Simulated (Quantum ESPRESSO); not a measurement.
# Angle-resolved view of the (100) face of bcc Be (8-atom slab), part 4 of 7

Aim: the bands that angle-resolved photoemission would see on the (100) face of bcc Be (8-atom slab), and the vacuum level.

Quantum ESPRESSO 7.5; DFT, PBEsol, plane waves, ultrasoft GBRV pseudopotentials, scalar-relativistic.

So far. Step 2 (The crystal that the slab is cut from): The run ends at a pressure of -1.94 GPa.

This is not the structure that Be takes at ambient pressure and room temperature (hexagonal, No. 194); it is a model or a phase of other conditions.

## Step 6: Projected DOS and spectra

projwfc.x splits the states by atom and shell, which the spectra need, since each shell has its own cross section.

The input, projwfc.in:

```
&projwfc
  prefix = 'pes'
  outdir = './tmp'
  filpdos = 'pes'
  ngauss = 0
  degauss = 0.01102
  DeltaE = 0.05
  Emin = -27.35
  Emax = 14.65
/
```

Command:

```bash
$ OMP_NUM_THREADS=1 mpirun -n 4 projwfc.x -in projwfc.in > projwfc.out
```

The program printed:

```text
[banner, memory and clock lines left out]
Program PROJWFC v.7.5 starts

          URL

     ./tmp/pes.save/

     IMPORTANT: XC functional enforced from input :
     Exchange-correlation= PBESOL
                           (   1   4  10   8   0   0   0)
     Any further DFT definition will be discarded
     Please, verify this is what you really want

     negative rho (up, down):  4.744E-05 0.000E+00

     Gaussian broadening (read from input): ngauss,degauss=   0    0.011020

     Calling projwave ....
     one sub-group per band group will be used

     linear algebra parallelized on   4 procs

  Problem Sizes
  natomwfc =           40
  nx       =           20
  nbnd     =           24
  nkstot   =           36
  npwx     =         1009
  nkb      =          112

     Atomic states used for projection
     (read from pseudopotential files):

     state #   1: atom   1 (Be ), wfc  1 (l=0 m= 1)
     state #   2: atom   1 (Be ), wfc  2 (l=0 m= 1)
     state #   3: atom   1 (Be ), wfc  3 (l=1 m= 1)
     state #   4: atom   1 (Be ), wfc  3 (l=1 m= 2)
     state #   5: atom   1 (Be ), wfc  3 (l=1 m= 3)
     state #   6: atom   2 (Be ), wfc  1 (l=0 m= 1)
     state #   7: atom   2 (Be ), wfc  2 (l=0 m= 1)
     state #   8: atom   2 (Be ), wfc  3 (l=1 m= 1)
     state #   9: atom   2 (Be ), wfc  3 (l=1 m= 2)
     state #  10: atom   2 (Be ), wfc  3 (l=1 m= 3)
     state #  11: atom   3 (Be ), wfc  1 (l=0 m= 1)
     state #  12: atom   3 (Be ), wfc  2 (l=0 m= 1)
     state #  13: atom   3 (Be ), wfc  3 (l=1 m= 1)
     state #  14: atom   3 (Be ), wfc  3 (l=1 m= 2)
     state #  15: atom   3 (Be ), wfc  3 (l=1 m= 3)
     state #  16: atom   4 (Be ), wfc  1 (l=0 m= 1)
[...]
state #  33: atom   7 (Be ), wfc  3 (l=1 m= 1)
     state #  34: atom   7 (Be ), wfc  3 (l=1 m= 2)
     state #  35: atom   7 (Be ), wfc  3 (l=1 m= 3)
     state #  36: atom   8 (Be ), wfc  1 (l=0 m= 1)
     state #  37: atom   8 (Be ), wfc  2 (l=0 m= 1)
     state #  38: atom   8 (Be ), wfc  3 (l=1 m= 1)
     state #  39: atom   8 (Be ), wfc  3 (l=1 m= 2)
     state #  40: atom   8 (Be ), wfc  3 (l=1 m= 3)

 k =   0.0000000000  0.0000000000  0.0000000000
==== e(   1) =   -97.73767 eV ====
     psi = 0.480*[#   1]+0.480*[#  36]+0.011*[#   8]+0.011*[#  33]+0.005*[#   7]
          +0.005*[#  32]+0.003*[#  13]+0.003*[#  28]
    |psi|^2 = 1.000
==== e(   2) =   -97.73763 eV ====
     psi = 0.481*[#   1]+0.481*[#  36]+0.010*[#   8]+0.010*[#  33]+0.006*[#   7]
          +0.006*[#  32]+0.002*[#  13]+0.002*[#  28]
    |psi|^2 = 1.000
==== e(   3) =   -97.09326 eV ====
     psi = 0.467*[#  11]+0.467*[#  26]+0.009*[#  16]+0.009*[#  21]+0.008*[#   8]
          +0.008*[#  33]+0.006*[#  17]+0.006*[#  22]+0.005*[#   7]+0.005*[#  32]
          +0.002*[#  18]+0.002*[#  23]+0.001*[#   3]+0.001*[#  38]+0.001*[#   2]
          +0.001*[#  37]
    |psi|^2 = 1.000
==== e(   4) =   -97.09253 eV ====
     psi = 0.465*[#  11]+0.465*[#  26]+0.018*[#  18]+0.018*[#  23]+0.007*[#   8]
          +0.007*[#  33]+0.004*[#  16]+0.004*[#  21]+0.003*[#   7]+0.003*[#  32]
          +0.001*[#  12]+0.001*[#  27]
    |psi|^2 = 1.000
==== e(   5) =   -97.00538 eV ====
     psi = 0.460*[#  16]+0.460*[#  21]+0.014*[#  13]+0.014*[#  28]+0.010*[#  11]
          +0.010*[#  26]+0.009*[#  18]+0.009*[#  23]+0.006*[#  12]+0.006*[#  27]

    |psi|^2 = 1.000
==== e(   6) =   -96.98246 eV ====
     psi = 0.475*[#  16]+0.475*[#  21]+0.009*[#  17]+0.009*[#  22]+0.006*[#  18]
          +0.006*[#  23]+0.005*[#  11]+0.005*[#  26]+0.003*[#  13]+0.003*[#  28]
          +0.002*[#  12]+0.002*[#  27]
    |psi|^2 = 1.000
==== e(   7) =   -96.74449 eV ====
     psi = 0.474*[#   6]+0.474*[#  31]+0.007*[#  13]+0.007*[#  28]+0.006*[#   3]
          +0.006*[#  38]+0.005*[#   2]+0.005*[#  37]+0.004*[#  12]+0.004*[#  27]

    |psi|^2 = 1.000
==== e(   8) =   -96.74444 eV ====
     psi = 0.474*[#   6]+0.474*[#  31]+0.009*[#  13]+0.009*[#  28]+0.006*[#   3]
          +0.006*[#  38]+0.004*[#   2]+0.004*[#  37]+0.003*[#  12]+0.003*[#  27]
          +0.002*[#  18]+0.002*[#  23]+0.001*[#   7]+0.001*[#  32]
    |psi|^2 = 1.000
==== e(   9) =    -9.10517 eV ====
     psi = 0.173*[#  17]+0.173*[#  22]+0.134*[#  12]+0.134*[#  27]+0.077*[#   7]
          +0.077*[#  32]+0.031*[#   2]+0.031*[#  37]+0.025*[#   8]+0.025*[#  33]
          +0.021*[#   3]+0.021*[#  38]+0.013*[#  13]+0.013*[#  28]+0.012*[#  16]
          +0.012*[#  21]+0.009*[#  11]+0.009*[#  26]+0.004*[#   6]+0.004*[#  31]
          +0.002*[#  18]+0.002*[#  23]
    |psi|^2 = 0.999
==== e(  10) =    -8.35227 eV ====
     psi = 0.122*[#  18]+0.122*[#  23]+0.117*[#   7]+0.117*[#  32]+0.092*[#  12]
          +0.092*[#  27]+0.059*[#   2]+0.059*[#  37]+0.033*[#  13]+0.033*[#  28]
          +0.033*[#   3]+0.033*[#  38]+0.014*[#  17]+0.014*[#  22]+0.011*[#   6]
          +0.010*[#  11]+0.010*[#  26]+0.011*[#  31]+0.003*[#   1]+0.003*[#   8]
          +0.003*[#  33]+0.003*[#  36]+0.002*[#  16]+0.002*[#  21]
    |psi|^2 = 0.999
==== e(  11) =    -7.11967 eV ====
     psi = 0.174*[#  13]+0.174*[#  28]+0.084*[#   7]+0.084*[#  32]+0.077*[#   2]
          +0.077*[#  37]+0.047*[#  18]+0.047*[#  23]+0.040*[#  17]+0.040*[#  22]
          +0.032*[#   8]+0.032*[#  33]+0.019*[#   3]+0.019*[#  38]+0.008*[#   6]
          +0.008*[#  31]+0.008*[#  16]+0.008*[#  21]+0.006*[#   1]+0.006*[#  36]
          +0.003*[#  12]+0.003*[#  27]
    |psi|^2 = 0.999
==== e(  12) =    -5.43624 eV ====
     psi = 0.160*[#   8]+0.160*[#  33]+0.095*[#   2]+0.095*[#  37]+0.078*[#  18]
[...]
+0.001*[#   6]+0.001*[#  31]
    |psi|^2 = 0.998
==== e(  13) =    -3.46837 eV ====
     psi = 0.208*[#   8]+0.208*[#  33]+0.114*[#   2]+0.114*[#  37]+0.089*[#  18]
[...]
+0.003*[#  11]+0.003*[#  26]+0.003*[#  36]
    |psi|^2 = 0.992
==== e(  14) =    -1.44272 eV ====
     psi = 0.130*[#   3]+0.130*[#  38]+0.113*[#  13]+0.113*[#  28]+0.092*[#   2]
[...]
+0.020*[#  17]+0.020*[#  22]+0.008*[#   7]+0.008*[#  32]
    |psi|^2 = 0.977
==== e(  15) =     0.61019 eV ====
     psi = 0.277*[#   3]+0.277*[#  38]+0.127*[#  18]+0.127*[#  23]+0.042*[#   2]
[...]
+0.004*[#   8]+0.004*[#  33]+0.002*[#   7]+0.002*[#  32]
    |psi|^2 = 0.976
==== e(  16) =     2.68533 eV ====
     psi = 0.289*[#   3]+0.289*[#  38]+0.102*[#  13]+0.102*[#  28]+0.079*[#   8]
[...]
+0.002*[#  32]
    |psi|^2 = 0.992
[...]
+0.005*[#   2]+0.005*[#  37]+0.001*[#  17]+0.001*[#  22]
[...]
+0.002*[#   7]+0.002*[#  32]
[...]
+0.001*[#  36]
[...]
+0.012*[#  40]
[...]
+0.013*[#  25]
[...]
+0.013*[#  25]
[...]
k =   0.0000000000  0.0714285714  0.0000000000
[...]
+0.005*[#  32]+0.002*[#  13]+0.002*[#  28]
[...]
+0.004*[#  32]+0.002*[#  13]+0.002*[#  28]
[...]
+0.002*[#  18]+0.002*[#  23]+0.001*[#   3]+0.001*[#  38]
[...]
+0.002*[#  12]+0.002*[#  27]
[...]
+0.001*[#  19]+0.001*[#  20]+0.001*[#  24]+0.001*[#  25]
[...]
+0.002*[#  12]+0.002*[#  27]
[...]
+0.002*[#  18]+0.002*[#  23]+0.001*[#   7]+0.001*[#  32]
[...]
+0.001*[#   7]+0.001*[#  32]
[...]
+0.002*[#  40]+0.002*[#  18]+0.002*[#  23]
[...]
+0.002*[#  21]
[...]
+0.002*[#  19]+0.002*[#  20]+0.002*[#  24]+0.002*[#  25]
[...]
+0.001*[#   3]+0.001*[#  38]
[...]
+0.002*[#  11]+0.002*[#  26]
[...]
+0.001*[#  24]+0.001*[#  25]
[...]
+0.002*[#  29]+0.002*[#  30]
[...]
+0.002*[#  29]+0.002*[#  30]+0.002*[#   7]+0.002*[#  32]
[...]
+0.002*[#   3]+0.002*[#  38]
[...]
+0.003*[#  27]+0.001*[#  17]+0.001*[#  22]
[...]
+0.003*[#  33]+0.002*[#   2]+0.002*[#  37]
[...]
+0.012*[#  40]
[...]
+0.001*[#  27]
[...]
+0.013*[#  25]
[...]
k =   0.0000000000  0.1428571429  0.0000000000
[...]
+0.001*[#  40]
[...]
+0.001*[#  40]
[...]
+0.001*[#  38]
[...]
+0.001*[#  35]
[...]
+0.001*[#  15]+0.001*[#  29]+0.001*[#  30]
[...]
+0.001*[#  12]+0.001*[#  27]
[...]
+0.001*[#  29]+0.001*[#  30]
[...]
+0.004*[#  31]+0.001*[#  18]+0.001*[#  23]
[...]
+0.006*[#   1]+0.006*[#  36]+0.002*[#  12]+0.002*[#  27]
[...]
+0.002*[#  35]
[...]
+0.004*[#  13]+0.004*[#  28]+0.001*[#  18]+0.001*[#  23]
[...]
k =   0.0000000000  0.2142857143  0.0000000000
[...]
+0.002*[#   7]+0.002*[#  32]+0.002*[#  39]+0.002*[#  40]
[...]
+0.002*[#  30]+0.002*[#  12]+0.002*[#  27]
[...]
+0.001*[#   9]+0.001*[#  10]+0.001*[#  34]+0.001*[#  35]
[...]
+0.002*[#  30]+0.002*[#   2]+0.002*[#  37]
[...]
+0.004*[#  31]+0.001*[#  18]+0.001*[#  23]
[...]
+0.006*[#   1]+0.006*[#  36]+0.001*[#  12]+0.001*[#  27]
[...]
+0.002*[#  38]+0.002*[#  16]+0.002*[#  21]
[...]
+0.002*[#  27]+0.001*[#   8]+0.001*[#  33]
[...]
+0.004*[#  24]+0.004*[#  25]+0.003*[#   2]+0.003*[#  37]
[...]
k =   0.0000000000  0.2857142857  0.0000000000
[...]
k =   0.0000000000  0.3571428571  0.0000000000
[...]
k =   0.0000000000  0.4285714286  0.0000000000
[...]
k =   0.0000000000 -0.5000000000  0.0000000000
[...]
k =   0.0714285714  0.0714285714  0.0000000000
[...]
k =   0.0714285714  0.1428571429  0.0000000000
[...]
+0.001*[#   9]+0.001*[#  10]+0.001*[#  34]+0.001*[#  35]
[...]
+0.003*[#  20]+0.003*[#
[... cut ...]
]+0.033*[#  18]+0.033*[#  23]+0.025*[#  14]+0.025*[#  15]
[...]
k =   0.2857142857  0.2857142857  0.0000000000
[...]
+0.002*[#  39]+0.002*[#  40]+0.001*[#   8]+0.001*[#  33]
[...]
+0.002*[#  39]+0.002*[#  40]+0.001*[#   8]+0.001*[#  33]
[...]
+0.001*[#  25]+0.001*[#  29]+0.001*[#  30]
[...]
+0.001*[#  15]+0.001*[#  29]+0.001*[#  30]
[...]
+0.004*[#  33]+0.003*[#   1]+0.003*[#  36]
[...]
+0.003*[#  16]+0.003*[#  21]
[...]
+0.003*[#   3]+0.003*[#  38]+0.002*[#   1]+0.002*[#  36]
[...]
+0.006*[#  22]
[...]
+0.012*[#  40]
[...]
+0.013*[#  25]
[...]
+0.011*[#  34]+0.011*[#  35]
[...]
+0.077*[#  39]+0.077*[#  40]
[...]
+0.004*[#  25]+0.002*[#   2]+0.002*[#  37]
[...]
+0.017*[#  35]
[...]
+0.003*[#  40]+0.002*[#  18]+0.002*[#  23]
[...]
+0.003*[#  40]+0.002*[#  17]+0.002*[#  22]
[...]
+0.009*[#  35]
[...]
+0.002*[#  13]+0.002*[#  28]+0.001*[#  12]+0.001*[#  27]
[...]
k =   0.2857142857  0.3571428571  0.0000000000
[...]
+0.001*[#  39]+0.001*[#  40]
[...]
+0.001*[#  39]+0.001*[#  40]
[...]
+0.001*[#  30]
[...]
+0.001*[#  19]+0.001*[#  20]+0.001*[#  24]+0.001*[#  25]
[...]
+0.001*[#  26]
    |psi|^2 = 1.000
==== e(   6) =   -96.98888 eV ====
     psi = 0.492*[#  16]+0.492*[#  21]+0.004*[#  17]+0.004*[#  22]+0.001*[#  14]
          +0.001*[#  15]+0.001*[#  29]+0.001*[#  30]
    |psi|^2 = 1.000
==== e(   7) =   -96.74187 eV ====
     psi = 0.488*[#   6]+0.488*[#  31]+0.003*[#   7]+0.003*[#  32]+0.002*[#   4]
[...]
+0.001*[#  29]+0.001*[#  30]
    |psi|^2 = 1.000
==== e(   8) =   -96.74180 eV ====
     psi = 0.488*[#   6]+0.488*[#  31]+0.003*[#   7]+0.003*[#  32]+0.002*[#   4]
[...]
+0.001*[#  29]+0.001*[#  30]
    |psi|^2 = 1.000
==== e(   9) =    -5.47096 eV ====
     psi = 0.081*[#  19]+0.081*[#  20]+0.081*[#  24]+0.081*[#  25]+0.060*[#  14]
[...]
+0.002*[#  31]
    |psi|^2 = 0.998
==== e(  10) =    -4.72252 eV ====
     psi = 0.069*[#   9]+0.069*[#  10]+0.069*[#  34]+0.069*[#  35]+0.059*[#  14]
[...]
+0.003*[#  33]+0.002*[#   1]+0.002*[#  36]
    |psi|^2 = 0.998
==== e(  11) =    -3.51728 eV ====
     psi = 0.073*[#  13]+0.073*[#  28]+0.057*[#   9]+0.057*[#  10]+0.057*[#  34]
[...]
+0.002*[#  16]+0.002*[#  21]
    |psi|^2 = 0.997
==== e(  12) =    -1.89489 eV ====
     psi = 0.072*[#   8]+0.072*[#  33]+0.059*[#  18]+0.059*[#  23]+0.049*[#   4]
          +0.049*[#   5]+0.049*[#  39]+0.049*[#  40]+0.042*[#  13]+0.042*[#  28]
          +0.040*[#   2]+0.040*[#  37]+0.032*[#  14]+0.032*[#  15]+0.032*[#  29]
          +0.032*[#  30]+0.022*[#  19]+0.022*[#  20]+0.022*[#  24]+0.022*[#  25]
          +0.019*[#   9]+0.019*[#  10]+0.019*[#  34]+0.019*[#  35]+0.017*[#  12]
          +0.017*[#  27]+0.013*[#  17]+0.013*[#  22]+0.007*[#   7]+0.007*[#  32]
          +0.003*[#   3]+0.003*[#  38]+0.001*[#   1]+0.001*[#  36]
    |psi|^2 = 0.996
==== e(  13) =    -0.93817 eV ====
     psi = 0.108*[#  19]+0.108*[#  20]+0.108*[#  24]+0.108*[#  25]+0.078*[#  14]
          +0.078*[#  15]+0.078*[#  29]+0.078*[#  30]+0.039*[#   9]+0.039*[#  10]
          +0.039*[#  34]+0.039*[#  35]+0.011*[#   4]+0.011*[#   5]+0.011*[#  39]
          +0.011*[#  40]+0.009*[#  17]+0.009*[#  22]+0.008*[#  12]+0.008*[#  27]
          +0.005*[#   7]+0.005*[#  32]+0.002*[#  13]+0.002*[#  28]
```

It took 1.4 s on 4 MPI ranks of Intel Xeon 6975P-C (Granite Rapids), shared host; 4.9 s of CPU time.

Numbers from this step:

* zero of energy: Fermi level
* share of occupied states in no projected shell: 0.0045 of the occupied states in the window
* DOS at the Fermi level: 1.043 states/eV/cell

The DOS has structure finer than the step of the table below, so its rows give means over 1 eV, whole bins alone (the curve runs from -13.6 to 1.92 eV). Peaks (eV: height): total -7.3: 1.84, -6.6: 1.97, -5.3: 2.86, -4.5: 2.58, -4.1: 2.81, -2.7: 1.92, 0.6: 4.49; Be 2p -5.3: 2.37, -4.5: 2.28, -4.1: 2.48, -3.6: 2.53, -2.7: 1.79, -1.7: 1.63, 0.6: 3.05; Be 2s -10.9: 0.397, -9.5: 0.535, -7.3: 0.459, -5.3: 0.478, 0.5: 1.52.

The DOS by E, zero at the Fermi level; means over each step; values in states/eV/cell:

```csv
E (eV),total,Be 2p,Be 2s
-13,0,0,0
-12,0.0918,0.0230,0.0688
-11,0.542,0.262,0.279
-10,0.805,0.502,0.303
-9,1.10,0.755,0.347
-8,1.29,0.932,0.356
-7,1.55,1.18,0.368
-6,1.76,1.40,0.354
-5,2.03,1.72,0.296
-4,2.48,2.20,0.257
-3,1.91,1.76,0.138
-2,1.47,1.39,0.0691
-1,0.642,0.619,0.0177
0,1.77,1.27,0.485
1,2.95,2.17,0.736
```

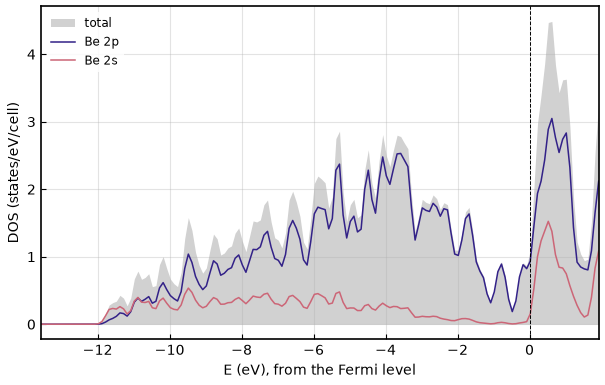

DOS against E.

This run's widths, added to any smearing of the DOS itself: Gaussian 0.45 eV, Lorentzian 0.1 eV. The intensity by binding energy, zero at the Fermi level; values in % of the maximum within 13 eV:

```
binding energy (eV)  21.2 eV  60 eV  1486.7 eV  5414.7 eV  9251.7 eV
                 -1    0.613  0.569      0.336      0.323      0.321
                  0     15.6   13.5       5.71       5.30       5.23
                  1     23.7   18.1       5.68       5.03       4.92
                  2     53.0   45.9       19.5       18.2       17.9
                  3     70.0   65.0       34.3       32.6       32.3
                  4     96.5   97.4       68.3       66.5       66.2
                  5     75.5   82.4       71.2       70.0       69.8
                  6     73.7   90.7       92.5       92.0       91.9
                  7     59.8   76.2       85.4       85.3       85.3
                  8     54.9   74.7       89.0       89.2       89.2
                  9     44.3   62.6       79.8       80.1       80.2
                 10     34.4   51.3       71.9       72.6       72.7
                 11     22.2   43.0       68.5       69.5       69.6
                 12        -   7.16       12.7       12.9       13.0
                 13        -  0.611      0.854      0.862      0.863
```

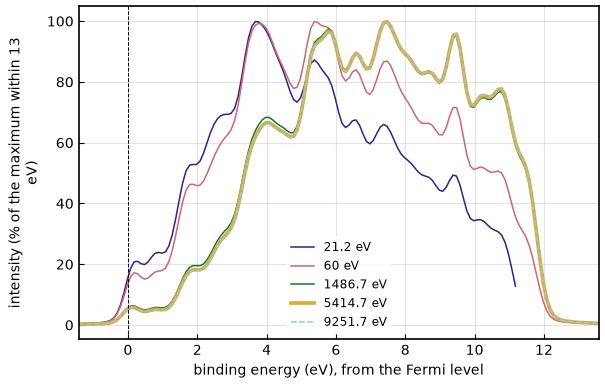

Intensity, plotted against binding energy.

Maxima picked by a test of local sharpness, so broad peaks and shoulders can be missing; peaks within 0.45 eV of a curve's cut are left out. Valence peaks, by row, the first 40 of 43 rows:

```csv
photon energy (eV),binding energy (eV),height (% of the maximum within 13 eV),main shell,its share (%)
21.2,10.15,34.72,Be 2s,50.19
21.2,9.404,49.57,Be 2p,54.56
21.2,7.404,66.03,Be 2p,64.21
21.2,6.554,67.65,Be 2p,68.7
21.2,5.354,87.25,Be 2p,74.94
21.2,3.704,100,Be 2p,85.09
21.2,0.254,21.1,Be 2p,94.04
60,10.65,50.63,Be 2s,83.95
60,10.2,52.01,Be 2s,79.72
60,9.404,72.04,Be 2s,76.71
60,7.454,87.03,Be 2s,69.38
60,6.554,84.09,Be 2s,64.66
60,5.404,100,Be 2s,59.1
60,3.804,99.28,Be 2p,58.22
60,1.854,46.44,Be 2p,74.23
60,0.204,17.28,Be 2p,78.33
1487,10.75,76.99,Be 2s,99.27
1487,10.25,74.91,Be 2s,99
1487,9.454,95.64,Be 2s,98.75
1487,8.704,83.05,Be 2s,98.45
1487,7.454,100,Be 2s,98.13
1487,6.604,89.73,Be 2s,97.72
1487,5.804,97.58,Be 2s,97.37
1487,4.004,68.43,Be 2s,94.84
1487,0.154,6.385,Be 2s,86.91
5415,10.75,77.93,Be 2s,99.79
5415,10.25,75.67,Be 2s,99.71
5415,9.454,96.26,Be 2s,99.64
5415,8.704,83.39,Be 2s,99.55
5415,7.454,100,Be 2s,99.46
5415,6.604,89.43,Be 2s,99.34
5415,5.804,96.85,Be 2s,99.23
5415,4.054,66.63,Be 2s,98.49
5415,0.104,5.862,Be 2s,96.13
9252,10.75,78.09,Be 2s,99.88
9252,10.25,75.8,Be 2s,99.83
9252,9.454,96.36,Be 2s,99.79
9252,8.704,83.44,Be 2s,99.74
9252,7.454,100,Be 2s,99.68
9252,6.604,89.38,Be 2s,99.61
```

Sums over each group's atoms; left-over states aren't shared out by site. Site centres, by row:

| group | element | shell | occupied states | centre of occupied part (eV) | centre up to the window's top (eV) |
| --- | --- | --- | --- | --- | --- |
| layer 1 | Be | 2s | 0.3961 | -6.157 | -3.166 |
| layer 1 | Be | 2p | 1.479 | -4.082 | -2.241 |
| layer 2 | Be | 2s | 0.3677 | -7.434 | -5.521 |
| layer 2 | Be | 2p | 1.746 | -5.114 | -4.199 |
| layer 3 | Be | 2s | 0.335 | -7.702 | -4.628 |
| layer 3 | Be | 2p | 1.635 | -5.381 | -4.131 |
| middle | Be | 2s | 0.6692 | -7.702 | -4.893 |
| middle | Be | 2p | 3.348 | -5.271 | -4.215 |
| other layers | Be | 2s | 1.099 | -7.056 | -4.268 |
| other layers | Be | 2p | 4.86 | -4.89 | -3.459 |

Window up to 1.9 eV. Shell moments, by row:

```csv
element,shell,occupied states an atom,centre of occupied part (eV),rms width of occupied part (eV),centre up to the window's top (eV),rms width up to the window's top (eV)
Be,2s,0.3584,-7.206,2.598,-4.408,4.398
Be,2p,1.634,-4.987,2.602,-3.639,3.384
```

The spectra weight each projected shell by its atomic cross section (Dirac–Hartree–Slater) and angular factor, for unpolarised light with the analyser at 60° from the beam. Broadening, on top of any smearing of the DOS itself: a Gaussian of 0.45 eV and a Lorentzian of 0.1 eV plus 0 times the binding energy (full widths), Fermi edge at 300 K. Each atom is damped by exp[−depth/(λ cos θ)], θ = 45° from the normal, λ from the universal curve. Curves are cut 10 eV under the photon energy, above any shell that the free atom's threshold puts out of reach, or at the lower edge of the window: 11.2 eV at 21.2 eV, 13.6 eV at 60 eV, 13.6 eV at 1486.7 eV, 13.6 eV at 5414.7 eV and 13.6 eV at 9251.7 eV. Dipole terms alone, which is rough above 3 keV; no background, satellites or final-state effects.

Share of each shell in the spectrum's area (%), by photon energy:

| shell | 21.2 eV | 60 eV | 1486.7 eV | 5414.7 eV | 9251.7 eV |
| --- | --- | --- | --- | --- | --- |
| Be 2s | 25.3 | 57.7 | 97.1 | 99.2 | 99.5 |
| Be 2p | 74.7 | 42.3 | 2.9 | 0.8 | 0.5 |

The DOS rests on a finite mesh, so a small value at the Fermi level is uncertain. At the Fermi level the DOS is 1.04 states/eV a cell, and on the broadened curves Be 2p holds 87 % of the total there.

(Continued in part 5 of 7.)

[Logs are printed without paths, hosts, clocks, repeated set-up lines and the standing remarks that a program may print on its own settings, such as how far it seeks lower states.]

[Hosts, paths, dates, database ids (printed as entryN), source tags and the programs' standing remarks are cut or masked in the printed files.]

[Maps of the electrostatic potential energy from the unnamed code leave out the sawtooth potential of an applied field or a dipole correction, so their vacuum need not be flat; work functions include it.]
